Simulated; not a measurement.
# Single-point calculation of Ti

System: Ti (4 atoms in the cell).
Method: DFT LDA, scalar-relativistic, plane waves, PAW, PAW set soft_1, no spin polarisation.

The structure derives from an entry of the Crystallography Open Database. Figures and captions count atoms from 1; the log counts them from 0 in places.

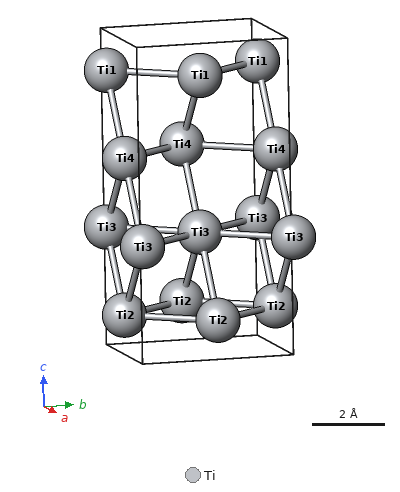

The structure (ball-and-stick view of the cell 2 times as large as that of the calculation, set on its symmetry axes, seen slightly off an axis; atoms are numbered from 1 in the order of the input). An atom can appear more than once, as a periodic image. Near neighbours in the periodic cell (some may lie outside the picture): Ti has 7 Ti at 2.47 to 2.74 Å; Ti has 8 Ti at 2.74 Å.

### Summary

| quantity | value |
| --- | --- |
| outcome | converged |
| space group (tolerance 0.01 Å) | C2/m (12) |
| electrons treated | 48 |
| free energy | −9800.8326 eV |
| Fermi energy | 14.167 eV |
| gap on the k-point mesh | none (metallic) |
| pressure | −0.17 GPa |
| largest force (length of the vector) | 0.480 eV/Å |
| hardware | 2 threads of Arm Neoverse N1, 98 GiB of memory available, shared host |
| wall time | 61 s (CPU time 2 min) |
| peak memory | 0.85 GiB |

The program warns: the PAW datasets were made with another functional.

### Input file
```yaml
crystal:
  lattice:
    - [-1.5825035764, 1.5825035764, -1.5825035764]
    - [-1.5825035764, -1.5825035764, 1.5825035764]
    - [-0.5275011921, 6.3300143055, 6.3300143055]
  atoms:
    - { symbol: Ti, position: [-0.1458333333, -0.1458333333, 0.875] }
    - { symbol: Ti, position: [0.4791666667, 0.4791666667, 0.125] }
    - { symbol: Ti, position: [-0.0625, -0.0625, 0.375] }
    - { symbol: Ti, position: [0.3958333333, 0.3958333333, 0.625] }
basis:
  ecutwfc: 520.0
kpoints:
  mp_grid: { grid: [17, 17, 5] }
hamiltonian:
  xc: lda
  pseudopotentials: { kind: paw, paw: { folder: soft_1 } }
scf:
  occupations: { method: gaussian, width: 0.15 }
output:
  forces: true
  stress: true
  eigenvalues: true
  write_density: true
  write_potential: true
  elf: true
  volumetric_format: npy
```

Launch command:
```bash
dft run input.yaml --threads 2 --pin off --max-ram 4096MiB --backend cpu --events-out ev --progress --plain --runs-dir out
```

### Output
```
Warning: [file] the record states the generating functional pbe (its physics header spells it `PBE`), which answers neither for hamiltonian.xc's functional nor for the lda family's — results may be inconsistent (PPs are generated against a specific XC)
Engine: dft, aarch64-unknown-linux-gnu
Pseudopotentials: kind: paw
Pseudopotential: Ti, paw, valence charge 12, recommended cutoff 420 eV (normal), [file]
Functional definition: SPW92
  exchange = slater_x
  correlation = pw_c
Crystal: 4 atoms, lattice volume = 63.409 Å³
Basis set: ecut = 520 eV, 1687 PW (Γ)
Bands: 29, of which v1, the nominal top of the filled ones, is band 24 counted from 1 (23 counted from 0)
Symmetry: 4 space group operations
Space group: C2/m (ITA 12), of the structure as read, at distance tolerance 4.0e-5 Å
k-points: 387 of 1445
Non-local potential: Ti, projectors of the file, l = 0: 3, l = 1: 2, l = 2: 3, l = 3: 1
PAW form: soft (Blöchl's): semilocal exchange-correlation on the pseudo side does not see the compensation charge
PAW frozen core: Ti, regenerated for the run's functional, and the local potential with it (the file was generated under x = pbe(κ = 0.804, μ = 0.2195149727645171), c = pbe(β = 0.06672455060314922))
PAW one-centre angular grid: Ti, 590 points (default); XC on 64 Gauss nodes
Initial density: superposition of atomic densities (chi_scale 0.1, normalization cell)
Initial wavefunctions: pseudopotential atomic-orbital guess
Functional: x = slater, c = lda
SCF iter   1: F=—  HF=-9801.465323 eV  |F-HF|=—  |Δ(HF+E_count)|=         —  Δρ=5.35e-2  dr2=1.85e0  ethr=3.10e-3  ⟨swp⟩=4.0  Hψ=37725  notcnv=0
preconditioner: auto → Kerker (q_TF=auto, 2.605 Å⁻¹)  [metal: Δε(μ)=0.001 eV  Ē_g=2.615 eV  σ=0.150 eV  W_gap=0.00  n_scr=18 (ndim 8)  ℏωp=18.7 eV  f_vac=0.000  D(μ)=7.73/eV (n_scr^D=100)]
SCF iter   2: F=—  HF=-9800.956124 eV  |F-HF|=—  |Δ(HF+E_count)|=   5.09e-1  Δρ=2.38e-2  dr2=3.98e-1  ethr=3.10e-3  ⟨swp⟩=2.0  Hψ=18702  notcnv=0  defer=11
SCF iter   3: F=—  HF=-9800.832067 eV  |F-HF|=—  |Δ(HF+E_count)|=   1.24e-1  Δρ=3.77e-3  dr2=5.73e-3  ethr=8.29e-4  ⟨swp⟩=2.6  Hψ=19115  notcnv=0  defer=11
SCF iter   4: F=—  HF=-9800.832570 eV  |F-HF|=—  |Δ(HF+E_count)|=   5.03e-4  Δρ=5.32e-4  dr2=1.13e-4  ethr=1.19e-5  ⟨swp⟩=2.0  Hψ=16365  notcnv=0  defer=11
SCF iter   5: F=—  HF=-9800.832566 eV  |F-HF|=—  |Δ(HF+E_count)|=   4.25e-6  Δρ=1.36e-4  dr2=8.06e-6  ethr=2.36e-7  ⟨swp⟩=2.7  Hψ=19322  notcnv=0  defer=11
SCF iter   6: F=—  HF=-9800.832564 eV  |F-HF|=—  |Δ(HF+E_count)|=   2.48e-6  Δρ=2.79e-5  dr2=3.53e-7  ethr=1.68e-8  ⟨swp⟩=2.1  Hψ=18887  notcnv=0  defer=11
SCF iter   7: F=-9800.832564 eV  HF=-9800.832564 eV  |F-HF|=1.43e-8  |Δ(HF+E_count)|=   8.67e-9  Δρ=6.45e-6  dr2=1.86e-8  ethr=2.08e-10  ⟨swp⟩=8.0  Hψ=66686  notcnv=0
SCF 1 converged in 7 iterations: F = -9800.832564 eV  dr2 = 1.86e-8
  greatest PAW one-centre occupation: 0.998 electrons in one spin orbital (limit 2), on the Ti atom at site 3 (counted from 0), in its partial waves of l = 0
```

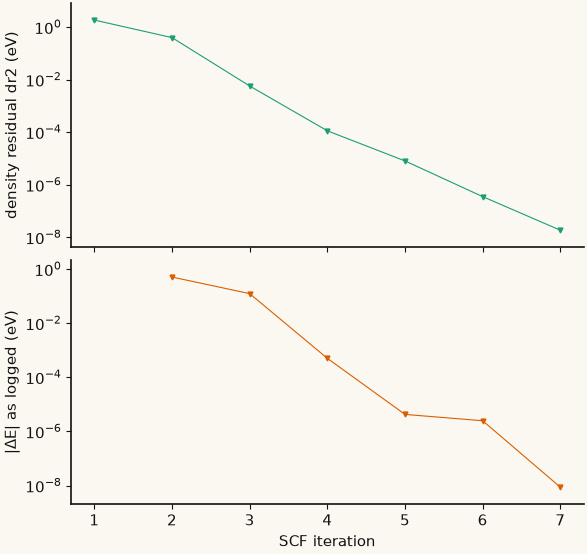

Convergence of the self-consistent field: density residual dr2 and size of the energy change against the SCF iteration. The residual falls at every step.

```
SCF converged after 7 iterations
Free energy (F): -9800.832564 eV
Harris-Foulkes:  -9800.832564 eV  (|F-HF|=1.43e-8)
Internal energy: -9800.744639 eV  (E = F + TS)
E sigma→0 (E₀):  -9800.788601 eV
Entropy (-TS):   -0.087925 eV (-21.981 meV/atom)
Fermi energy:    14.167189 eV
--- Per-component energies (eV) ---
  E_band       = -560.113463
  E_kinetic    = 1135.460739
  E_local      = -3322.963947  (includes V_loc(G=0)·N_el)
  E_nonlocal   = 262.625911
  E_hartree    = 1326.277305
  E_xc         = -462.876556
  E_vxc        = -583.270537  (∫ρ·V_xc dr)
  E_paw        = -3978.388033  (= ΣΔE_a)
  E_vpaw       = -704.527648  (= ΣTr[D̂ρ^β])
  E_aug_tail   = -0.000107  (compensation charges beyond the density's cutoff)
  E_ewald      = -4762.183753
  E_core_change = 1.303803  (= ΣΔE_core)
  E_smearing   = -0.087925  (= −TS)
  E_closure    = -0.000000  (closes the sum)
  Σ components = -9800.832564   (vs F -9800.832564, Δ=0.00e0)
--- Forces (eV/Å), atoms counted from 1 ---
  atom   1  Ti    -0.39268220    -0.19507798    -0.19507798
  atom   2  Ti     0.39268220     0.19507798     0.19507798
  atom   3  Ti    -0.10936563    -0.12849419    -0.12849419
  atom   4  Ti     0.10936563     0.12849419     0.12849419
  max |Σ_I F_I| component: 5.55e-17 eV/Å
--- Stress (GPa, compression-positive) ---
       -1.318263       0.990164       0.990164
        0.990164       0.398637      -1.037508
        0.990164      -1.037508       0.398637
  P = ⅓ Tr σ = -0.1737 GPa (-1.737 kbar)
--- Band table (eV; the first three rows and the last of 387) ---
  k-point 0: bands = ["-41.5854", "-41.4842", "-41.4624", "-41.3582", "-18.6324", "-18.1647", "-18.0611", "-17.8693", "-17.7725", "-17.7192", "-17.6418", "-17.6272", "-17.6175", "-17.6129", "-17.5883", "-17.5247", "8.1792", "10.1462", "10.1740", "11.5787", "13.7006", "14.2394", "14.3130", "14.4314", "14.6968", "15.0166", "15.0868", "15.4920", "15.7345"]
  k-point 1: bands = ["-41.5805", "-41.5081", "-41.4383", "-41.3632", "-18.6123", "-18.2678", "-17.9584", "-17.8684", "-17.7747", "-17.7186", "-17.6425", "-17.6272", "-17.6174", "-17.6131", "-17.5883", "-17.5430", "8.2725", "9.5382", "10.7522", "11.5574", "13.7258", "14.1229", "14.3771", "14.5539", "14.6901", "15.0553", "15.0587", "15.5034", "15.5608"]
  k-point 2: bands = ["-41.5680", "-41.5348", "-41.4113", "-41.3760", "-18.5643", "-18.3794", "-17.8674", "-17.8534", "-17.7674", "-17.7313", "-17.6412", "-17.6273", "-17.6170", "-17.6133", "-17.5883", "-17.5813", "8.5460", "8.9805", "11.1937", "11.4690", "13.7900", "13.9807", "14.5498", "14.7052", "14.7536", "14.9815", "15.0916", "15.0973", "15.6331"]
  k-point 386: bands = ["-41.3785", "-41.3478", "-41.2631", "-41.2302", "-18.5063", "-18.4725", "-18.3798", "-18.2927", "-18.2552", "-18.2000", "-18.1356", "-18.0862", "-17.9858", "-17.9271", "-17.7376", "-17.5939", "11.7663", "11.9373", "11.9731", "12.0428", "12.2048", "12.2359", "14.0004", "14.1784", "14.3854", "14.8021", "16.0892", "16.5852", "16.9276"]
```

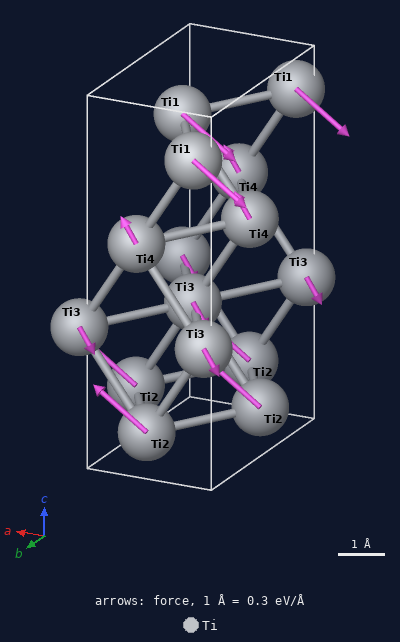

Forces on the atoms as pink arrows (ball-and-stick view of the cell 2 times as large as that of the calculation, set on its symmetry axes, seen at an oblique angle; atoms are numbered from 1 in the order of the input). The largest act on Ti1, Ti2 (0.48 eV/Å); Ti3, Ti4 (0.21 eV/Å). The geometry is not a stationary point of this energy.

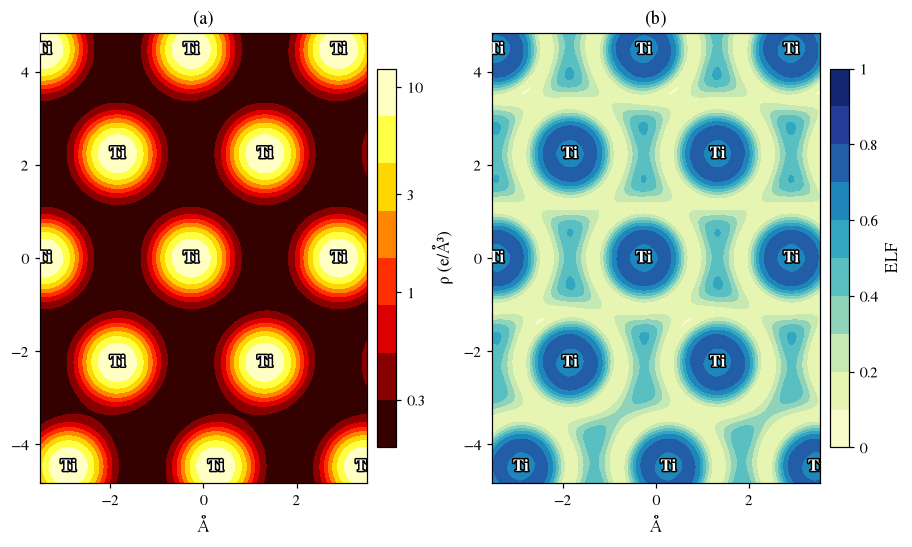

(a) valence pseudo-density; (b) electron localisation function on the (010) plane of the conventional cell. Atoms in the plane: Ti. Ti–Ti (2.47 Å): ρ is about 0.29 e/Å³ halfway; the ELF is about 0.10 at the midpoint; no localised pair between them. Ti–Ti (2.74 Å): ρ at the midpoint is about 0.22 e/Å³; the ELF is about 0.20 at the midpoint; no localised pair between them. Away from the nuclei the density in this plane falls to 0.18 e/Å³ at its lowest. The strong features right at Ti lie inside the PAW spheres (semicore, d or f shells) and say nothing about bonding. Core electrons are frozen (PAW), so the fields are smoothed inside the atomic spheres.

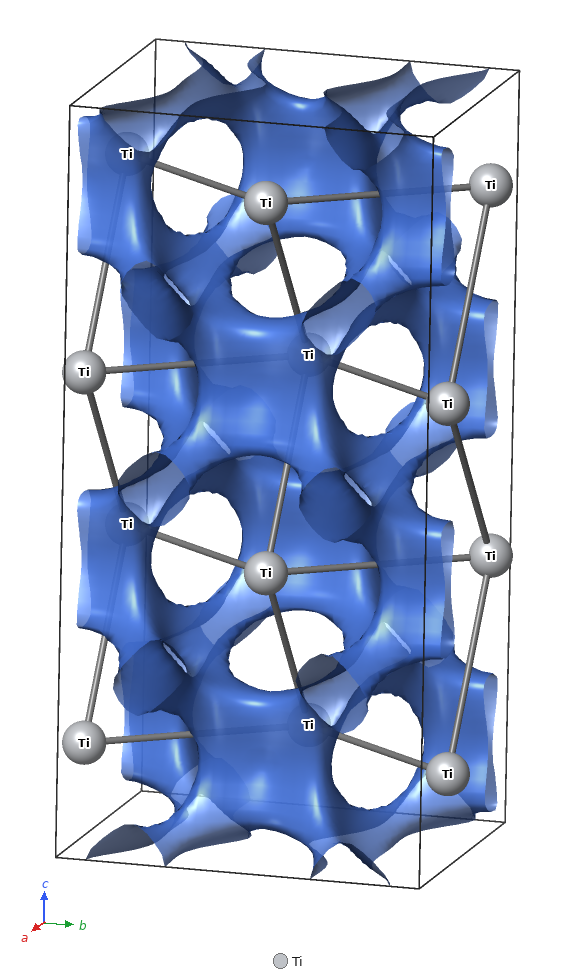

Isosurface of the electron localisation function at 0.4 (blue), seen slightly off an axis. Only the valence region is drawn (cores and ρ < 0.01 e/Å³ removed). Sticks mark near contacts. The outline is the cell set on symmetry axes. Values along the shortest contacts: Ti–Ti (2.47 Å): the ELF is about 0.10 at the midpoint; no shared electron pair. Ti–Ti (2.74 Å): the ELF is about 0.15 at the midpoint (no localised pair between them).

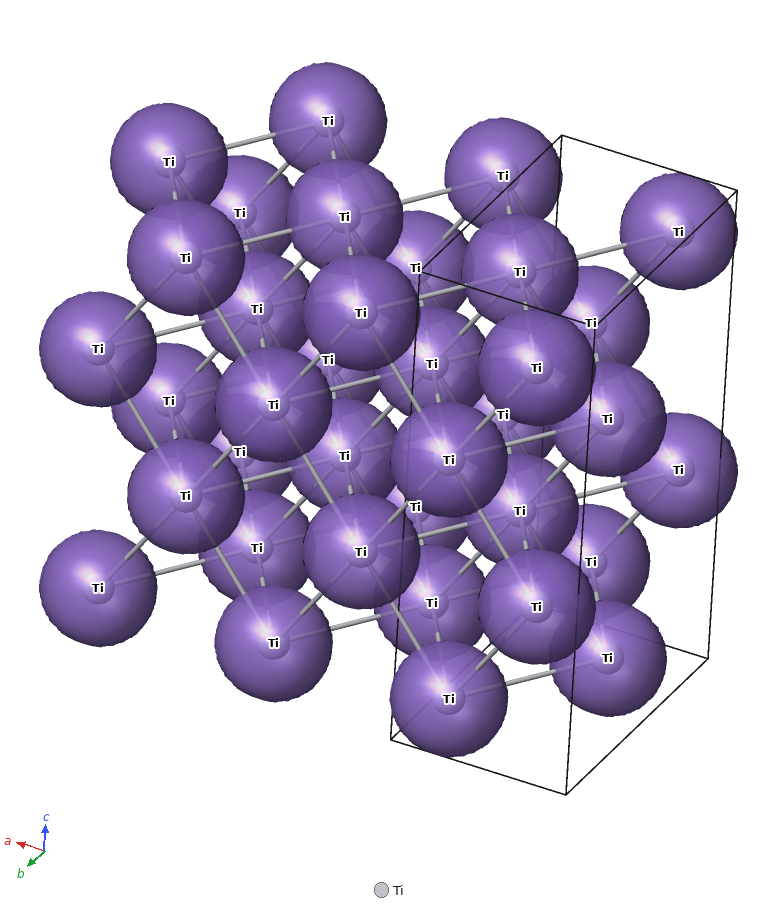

Isosurface of the valence charge density (pseudo) at 0.6 e/Å³ (purple), seen at an oblique angle. Sticks mark near contacts. The outline is the cell set on symmetry axes. At this value the density breaks into separate islands; it holds about 75 % of the electrons treated as valence (semicore included). It is pinched off along the Ti–Ti (2.47 Å) and Ti–Ti (2.74 Å) contacts. On the grid the lowest density along these lines, outside the cores, is 0.29 e/Å³ (Ti–Ti, 2.47 Å) and 0.21 e/Å³ (Ti–Ti, 2.74 Å).
